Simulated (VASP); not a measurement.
# Lattice of Ta3Sb across functionals and dispersion corrections

Aim: relax Ta3Sb at several levels and hold each cell against experiment. The levels: LDA, PBEsol, r2SCAN, r2SCAN + rVV10, AM05, vdW-DF-cx and PBEsol + D3(BJ). The start is a cell from a database of measured crystal structures.

Calculated with VASP 6.6.1; LDA; plane waves and PAW (Ta_pv, Sb), in the first sound run; inputs show where later runs differ.

## 1. Starting point

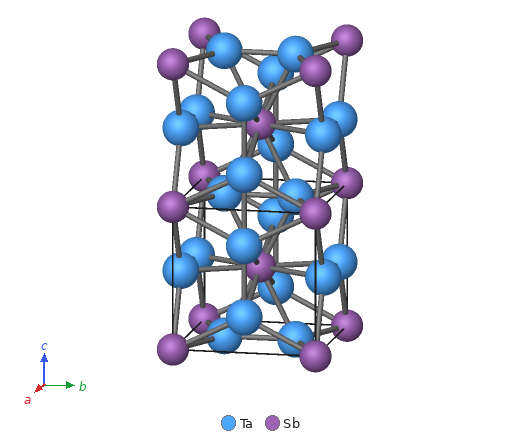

The cell as given, slightly off an axis (tantalum blue, antimony purple). 1×1×2 cells are drawn. Some periodic images of atoms are drawn too.

As a file:

```xyz
8
Lattice="5.2650 0.0000 0.0000 0.0000 5.2650 0.0000 0.0000 0.0000 5.2650" Properties=species:S:1:pos:R:3 pbc="T T T"
Ta    1.3162    0.0000    2.6325
Ta    2.6325    3.9487    0.0000
Ta    3.9487    0.0000    2.6325
Ta    2.6325    1.3162    0.0000
Ta    0.0000    2.6325    3.9487
Ta    0.0000    2.6325    1.3162
Sb    0.0000    0.0000    0.0000
Sb    2.6325    2.6325    2.6325
```

## 2. Relaxation with LDA

The start need not lie at this functional's minimum. ISIF = 3 frees volume, shape and positions, and EDIFFG sets the threshold on forces and stress at which the search stops. LDA, the lowest rung, knows the local density alone.

File INCAR:

```
SYSTEM = Ta3Sb
PREC = Accurate
ENCUT = 520
EDIFF = 1E-06
NELM = 100
ISMEAR = -1
SIGMA = 0.05
LREAL = .FALSE.
ALGO = Normal
GGA = CA
NBANDS = 47
LASPH = .TRUE.
LORBIT = 11
LWAVE = .FALSE.
LCHARG = .FALSE.
KPAR = 8
IBRION = 2
NSW = 60
ISIF = 3
EDIFFG = -0.01
```

File POSCAR:

```
Ta3Sb
1.0
    5.2650000000      0.0000000000      0.0000000000
    0.0000000000      5.2650000000      0.0000000000
    0.0000000000      0.0000000000      5.2650000000
Ta Sb
6 2
Direct
    0.2500000000      0.0000000000      0.5000000000
    0.5000000000      0.7500000000      0.0000000000
    0.7500000000      0.0000000000      0.5000000000
    0.5000000000      0.2500000000      0.0000000000
    0.0000000000      0.5000000000      0.7500000000
    0.0000000000      0.5000000000      0.2500000000
    0.0000000000      0.0000000000      0.0000000000
    0.5000000000      0.5000000000      0.5000000000
```

File KPOINTS:

```
Automatic mesh
0
Gamma
4 4 4
0 0 0
```

Potentials, in the order of the species: Ta_pv and Sb (PBE family, release 64).

Started as:

```bash
> mpirun -np 8 vasp_std
```

Output:

```text
[banner, memory and clock lines left out]
running    8 mpi-ranks, on    1 nodes
 distrk:  each k-point on    1 cores,    8 groups
 distr:  one band on    1 cores,    1 groups

 POSCAR found type information on POSCAR TaSb
 POSCAR found :  2 types and       8 ions
|                                                                             |
|           W    W    AA    RRRRR   N    N  II  N    N   GGGG   !!!           |
|           W    W   A  A   R    R  NN   N  II  NN   N  G    G  !!!           |
|           W    W  A    A  R    R  N N  N  II  N N  N  G       !!!           |
|           W WW W  AAAAAA  RRRRR   N  N N  II  N  N N  G  GGG   !            |
|           WW  WW  A    A  R   R   N   NN  II  N   NN  G    G                |
|           W    W  A    A  R    R  N    N  II  N    N   GGGG   !!!           |
|                                                                             |
|     For optimal performance we recommend to set                             |
|       NCORE = 2 up to number-of-cores-per-socket                            |
|     NCORE specifies how many cores store one orbital (NPAR=cpu/NCORE).      |
|     This setting can greatly improve the performance of VASP for DFT.       |
|     The default, NCORE=1 might be grossly inefficient on modern             |
|     multi-core architectures or massively parallel machines. Do your        |
|     Unfortunately you need to use the default for GW and RPA                |
|     calculations (for HF NCORE is supported but not extensively tested      |
|     yet).                                                                   |
|                                                                             |

|                                                                             |
|               ----> ADVICE to this user running VASP <----                  |
|                                                                             |
|     You enforced a specific xc type in the INCAR file but a different       |
|     [... a line on the potential file left out ...]
|     I HOPE YOU KNOW WHAT YOU ARE DOING!                                     |
|                                                                             |

 LDA part: xc-table for (Slater(with rela. corr.)+CA(PZ))
 , standard interpolation
 POSCAR, INCAR and KPOINTS ok, starting setup
 FFT: planning ... GRIDC
 FFT: planning ... GRID_SOFT
 FFT: planning ... GRID
 WAVECAR not read
 entering main loop
       N       E                     dE             d eps       ncg     rms          rms(c)
DAV:   1     0.751507636378E+03    0.75151E+03   -0.39569E+04   948   0.160E+03
DAV:   2    -0.484844300994E+02   -0.79999E+03   -0.78127E+03  1026   0.467E+02
DAV:   3    -0.899914293003E+02   -0.41507E+02   -0.39702E+02  1209   0.907E+01
DAV:   4    -0.911321648343E+02   -0.11407E+01   -0.11298E+01  1160   0.143E+01
DAV:   5    -0.911643041172E+02   -0.32139E-01   -0.32092E-01  1241   0.237E+00    0.355E+01
DAV:   6    -0.886127094680E+02    0.25516E+01   -0.31920E+00  1104   0.977E+00    0.172E+01
DAV:   7    -0.878511428664E+02    0.76157E+00   -0.21287E+00  1064   0.756E+00    0.124E+00
DAV:   8    -0.878348219430E+02    0.16321E-01   -0.93451E-02  1193   0.141E+00    0.473E-01
DAV:   9    -0.878339007935E+02    0.92115E-03   -0.42332E-03  1147   0.271E-01    0.201E-01
DAV:  10    -0.878338234645E+02    0.77329E-04   -0.29480E-04  1193   0.902E-02    0.524E-02
DAV:  11    -0.878338172220E+02    0.62425E-05   -0.22687E-05  1154   0.218E-02    0.112E-02
DAV:  12    -0.878338169385E+02    0.28353E-06   -0.22965E-06   824   0.790E-03
   1 F= -.87833817E+02 E0= -.87825275E+02  d E =-.878338E+02
 curvature:   0.00 expect dE= 0.000E+00 dE for cont linesearch  0.000E+00
 trial: gam= 0.00000 g(F)=  0.144E-50 g(S)=  0.545E+00 ort = 0.000E+00 (trialstep = 0.100E+01)
 search vector abs. value=  0.545E+00
 bond charge predicted
       N       E                     dE             d eps       ncg     rms          rms(c)
DAV:   1    -0.912873077544E+02   -0.34535E+01   -0.12722E+02   955   0.793E+01    0.180E+01
DAV:   2    -0.882145797220E+02    0.30727E+01   -0.61109E+00   969   0.151E+01    0.696E+00
DAV:   3    -0.874389017846E+02    0.77568E+00   -0.26987E+00  1055   0.985E+00    0.237E+00
DAV:   4    -0.874402209390E+02   -0.13192E-02   -0.22316E-01  1040   0.197E+00    0.735E-01
DAV:   5    -0.874270957967E+02    0.13125E-01   -0.85768E-02  1086   0.177E+00    0.699E-01
DAV:   6    -0.874277820864E+02   -0.68629E-03   -0.71149E-03  1077   0.451E-01    0.117E-01
DAV:   7    -0.874275856228E+02    0.19646E-03   -0.15814E-03  1128   0.220E-01    0.599E-02
DAV:   8    -0.874275858969E+02   -0.27414E-06   -0.68804E-05  1123   0.413E-02    0.219E-02
DAV:   9    -0.874275841216E+02    0.17753E-05   -0.78396E-06   992   0.121E-02    0.595E-03
DAV:  10    -0.874275840779E+02    0.43646E-07   -0.31127E-07   659   0.336E-03
   2 F= -.87427584E+02 E0= -.87416458E+02  d E =0.406233E+00
[...]
3 F= -.87918235E+02 E0= -.87909214E+02  d E =-.844183E-01
 curvature:  -0.14 expect dE=-0.586E-04 dE for cont linesearch -0.586E-04
 ZBRENT: interpolating
 opt :   0.3043  next Energy=   -87.918292 (dE=-0.845E-01)
 bond charge predicted
       N       E                     dE             d eps       ncg     rms          rms(c)
DAV:   1    -0.879185095779E+02   -0.27426E-03   -0.72797E-03   983   0.614E-01    0.128E-01
DAV:   2    -0.879183344465E+02    0.17513E-03   -0.33572E-04   989   0.109E-01    0.491E-02
DAV:   3    -0.879182938412E+02    0.40605E-04   -0.15489E-04  1070   0.710E-02    0.160E-02
DAV:   4    -0.879182937533E+02    0.87954E-07   -0.12357E-05   880   0.138E-02    0.494E-03
DAV:   5    -0.879182931623E+02    0.59099E-06   -0.46427E-06   919   0.129E-02
   4 F= -.87918293E+02 E0= -.87909254E+02  d E =-.844762E-01
 curvature:  -0.13 expect dE=-0.145E-06 dE for cont linesearch -0.145E-06
 trial: gam=-0.00141 g(F)=  0.130E-50 g(S)=  0.108E-05 ort = 0.768E-03 (trialstep = 0.861E+00)
 search vector abs. value=  0.102E-09
 reached required accuracy - stopping structural energy minimisation
```

The job ended after 59 s (8 MPI ranks of Intel Xeon Platinum 8488C (Sapphire Rapids), shared host; peak memory 2.1 GiB).

The logs omit lines about the potential files and the build; timing stands in the text.

OUTCAR, selected parts (step 2):

```text
ion  position               nearest neighbor table
   1  0.250  0.000  0.500-   3 2.63   3 2.63   8 2.94   7 2.94   8 2.94   7 2.94   4 3.22   2 3.22
                             4 3.22   5 3.22   5 3.22   6 3.22   6 3.22   2 3.22
   2  0.500  0.750  0.000-   4 2.63   4 2.63   8 2.94   8 2.94   7 2.94   7 2.94   1 3.22   1 3.22
                             3 3.22   5 3.22   6 3.22   5 3.22   6 3.22   3 3.22
   3  0.750  0.000  0.500-   1 2.63   1 2.63   8 2.94   7 2.94   8 2.94   7 2.94   4 3.22   2 3.22
                             4 3.22   5 3.22   5 3.22   6 3.22   6 3.22   2 3.22
   4  0.500  0.250  0.000-   2 2.63   2 2.63   8 2.94   8 2.94   7 2.94   7 2.94   3 3.22   1 3.22
                             3 3.22   5 3.22   6 3.22   5 3.22   6 3.22   1 3.22
   5  0.000  0.500  0.750-   6 2.63   6 2.63   8 2.94   7 2.94   7 2.94   8 2.94   3 3.22   4 3.22
                             1 3.22   3 3.22   1 3.22   2 3.22   4 3.22   2 3.22
   6  0.000  0.500  0.250-   5 2.63   5 2.63   8 2.94   7 2.94   7 2.94   8 2.94   3 3.22   4 3.22
                             1 3.22   3 3.22   1 3.22   2 3.22   4 3.22   2 3.22
   7  0.000  0.000  0.000-   1 2.94   2 2.94   3 2.94   4 2.94   5 2.94   6 2.94   1 2.94   3 2.94
                             5 2.94   6 2.94   2 2.94   4 2.94
   8  0.500  0.500  0.500-   1 2.94   2 2.94   3 2.94   4 2.94   5 2.94   6 2.94   2 2.94   4 2.94
                             1 2.94   3 2.94   5 2.94   6 2.94

  LATTYP: Found a simple cubic cell.
 ALAT       =     5.2650000000

 Subroutine GETGRP returns: Found 48 space group operations
 (whereof 24 operations were pure point group operations)

The static configuration has the point symmetry T_h .
 The point group associated with its full space group is O_h .

 Found     10 irreducible k-points:

   k-points           NKPTS =     10   k-points in BZ     NKDIM =     10   number of bands    NBANDS=     47

   dimension x,y,z NGX =    40 NGY =   40 NGZ =   40
   dimension x,y,z NGXF=    80 NGYF=   80 NGZF=   80

   ENCUT  =  520.0 eV  38.22 Ry    6.18 a.u.   9.79  9.79  9.79*2*pi/ulx,y,z

   NELECT =      76.0000    total number of electrons

 k-points in reciprocal lattice and weights: Automatic mesh
   0.00000000  0.00000000  0.00000000       0.016
   0.25000000  0.00000000  0.00000000       0.094
   0.50000000  0.00000000  0.00000000       0.047
   0.25000000  0.25000000  0.00000000       0.188
   0.50000000  0.25000000  0.00000000       0.188
   0.50000000  0.50000000  0.00000000       0.047
   0.25000000  0.25000000  0.25000000       0.125
   0.50000000  0.25000000  0.25000000       0.188
   0.50000000  0.50000000  0.25000000       0.094
   0.50000000  0.50000000  0.50000000       0.016

 average (electrostatic) potential at core
       1 -33.9120       2 -33.9120       3 -33.9120       4 -33.9120       5 -33.9120
       6 -33.9120       7 -84.4890       8 -84.4890

 E-fermi :   7.8569

 k-point     1 :       0.0000    0.0000    0.0000
  band No.  band energies     occupation
    ...
     34       6.8195      2.00000
     35       6.8195      2.00000
     36       6.8195      2.00000
     37       7.5721      1.99329
     38       7.5721      1.99329
     39       8.1404      0.00686
     40      10.6061      0.00000
     41      10.6061      0.00000
     42      10.6061      0.00000
     43      10.7750      0.00000
    ...

 k-point     2 :       0.2500    0.0000    0.0000
  band No.  band energies     occupation
    ...
     34       6.7143      2.00000
     35       6.7143      2.00000
     36       6.7780      2.00000
     37       7.5345      1.99683
     38       7.5581      1.99493
     39       9.1709      0.00000
     40       9.3252      0.00000
     41      10.2568      0.00000
     42      10.2568      0.00000
     43      10.7889      0.00000
    ...

 k-point     3 :       0.5000    0.0000    0.0000
  band No.  band energies     occupation
    ...
     34       6.2287      2.00000
     35       6.5606      2.00000
     36       6.5606      2.00000
     37       6.8482      2.00000
     38       6.8482      2.00000
     39       9.3693      0.00000
     40       9.3693      0.00000
     41      10.2339      0.00000
     42      10.2339      0.00000
     43      10.5380      0.00000
    ...

  Total       -0.0077321     -0.0077321     -0.0077321      0.0000000      0.0000000      0.0000000
  in kB       -0.0874983     -0.0874983     -0.0874983      0.0000000      0.0000000      0.0000000
  external PRESSURE =      -0.0874983 kB  Pullay stress =       0.0000000 kB

  energy-cutoff  :      520.00
  volume of cell :      141.58
      direct lattice vectors                 reciprocal lattice vectors
     5.211970111  0.000000000 -0.000000000     0.191866027  0.000000000  0.000000000
     0.000000000  5.211970111 -0.000000000    -0.000000000  0.191866027 -0.000000000
    -0.000000000  0.000000000  5.211970111     0.000000000  0.000000000  0.191866027

 POSITION                                       TOTAL-FORCE (eV/Angst)
 -----------------------------------------------------------------------------------
      1.30299      5.21197      2.60599         0.000000      0.000000      0.000000
      2.60599      3.90898      5.21197         0.000000     -0.000000     -0.000000
      3.90898      0.00000      2.60599        -0.000000     -0.000000     -0.000000
      2.60599      1.30299      5.21197        -0.000000      0.000000      0.000000
     -0.00000      2.60599      3.90898         0.000000     -0.000000     -0.000000
     -0.00000      2.60599      1.30299        -0.000000     -0.000000      0.000000
      0.00000      0.00000      0.00000        -0.000000     -0.000000     -0.000000
      2.60599      2.60599      2.60599        -0.000000     -0.000000     -0.000000
 -----------------------------------------------------------------------------------
    total drift:                               -0.000000      0.000000      0.000000

  FREE ENERGIE OF THE ION-ELECTRON SYSTEM (eV)
  ---------------------------------------------------
  free  energy   TOTEN  =       -87.9182931623 eV

  energy  without entropy=      -87.9002153422  energy(sigma->0) =      -87.90925425

 reached required accuracy - stopping structural energy minimisation

 total charge
# of ion       s       p       d       tot
------------------------------------------
    1        0.325   6.163   2.522   9.009
    2        0.325   6.163   2.522   9.009
    3        0.325   6.163   2.522   9.009
    4        0.325   6.163   2.522   9.009
    5        0.325   6.163   2.522   9.009
    6        0.325   6.163   2.522   9.009
    7        1.060   1.397   0.127   2.584
    8        1.060   1.397   0.127   2.584
--------------------------------------------------
tot          4.067  39.773  15.383  59.222

[... 3 further parts left out ...]
```

The k-mesh is coarse for a metal. The PAW data sets were made with PBE, though LDA sets exist; this is a small mismatch. The run keeps the 48 symmetry operations of its start, so it cannot find a distortion of lower symmetry.

Step by step:

| step | energy less that of the first step (eV) | largest force (eV/Å) | pressure (GPa) | volume (Å³) |
| --- | --- | --- | --- | --- |
| 1 | 0.0000 | 0.0000 | -6.02 | 145.95 |
| 2 | 0.4062 | 0.0000 | 17.34 | 131.93 |
| 3 | -0.0844 | 0.0000 | -0.17 | 141.69 |
| 4 | -0.0845 | 0.0000 | -0.01 | 141.58 |

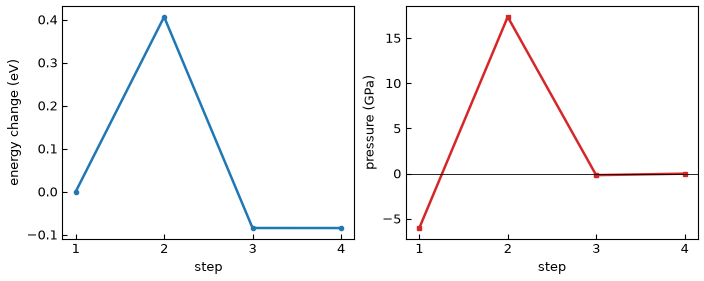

Energy and pressure along the relaxation.

| conventional cell, symmetrised | before | after | change |
| --- | --- | --- | --- |
| a (Å) | 5.265 | 5.212 | -1.0 % |
| b (Å) | 5.265 | 5.212 | -1.0 % |
| c (Å) | 5.265 | 5.212 | -1.0 % |
| volume (Å³/atom) | 18.24 | 17.70 | -3.0 % |

The relaxed structure:

```cif
data_structure
_symmetry_space_group_name_H-M 'P 1'
_symmetry_Int_Tables_number 1
_cell_length_a 5.2120
_cell_length_b 5.2120
_cell_length_c 5.2120
_cell_angle_alpha 90.000
_cell_angle_beta 90.000
_cell_angle_gamma 90.000
_cell_volume 141.58
loop_
_atom_site_label
_atom_site_type_symbol
_atom_site_fract_x
_atom_site_fract_y
_atom_site_fract_z
_atom_site_occupancy
Ta1 Ta 0.25000 0.00000 0.50000 1
Ta2 Ta 0.50000 0.75000 0.00000 1
Ta3 Ta 0.75000 0.00000 0.50000 1
Ta4 Ta 0.50000 0.25000 0.00000 1
Ta5 Ta 0.00000 0.50000 0.75000 1
Ta6 Ta 0.00000 0.50000 0.25000 1
Sb7 Sb 0.00000 0.00000 0.00000 1
Sb8 Sb 0.50000 0.50000 0.50000 1
```

Numbers from this step:

| Property | Result |
| --- | --- |
| electrons | 76 |
| bands | 47 |
| irreducible k points | 10 |
| symmetry operations | 48 |
| free energy (TOTEN) | -87.9183 eV |
| energy at zero smearing | -87.9093 eV |
| Fermi energy | 7.857 eV |
| pressure | -0.008750 GPa |
| metallic | yes |
| SCF cycles over all ionic steps | 37 |

It ends with forces that vanish by symmetry and a pressure of -0.01 GPa. The volume lies -3.0 % from that of the database's start, which holds the thermal and zero-point expansion of its experiment. The conventional cell has a = 5.212 Å.

[end of part 1 of 3]

[Lines on the potential files, build, host, timing and source positions are cut from VASP's logs without a mark.]

[Logs are printed without paths, hosts, clocks, repeated set-up lines and the standing remarks that a program may print on its own settings, such as how far it seeks lower states.]

[Hosts, paths, dates, database ids (printed as entryN), source tags and the programs' standing remarks are cut or masked in the printed files.]

[A measured line is paired with the nearest computed mode of its activity, which favours agreement.]

[In band tables of VASP the shares of atoms and orbitals are scaled to a sum of 1 inside the atoms' spheres.]
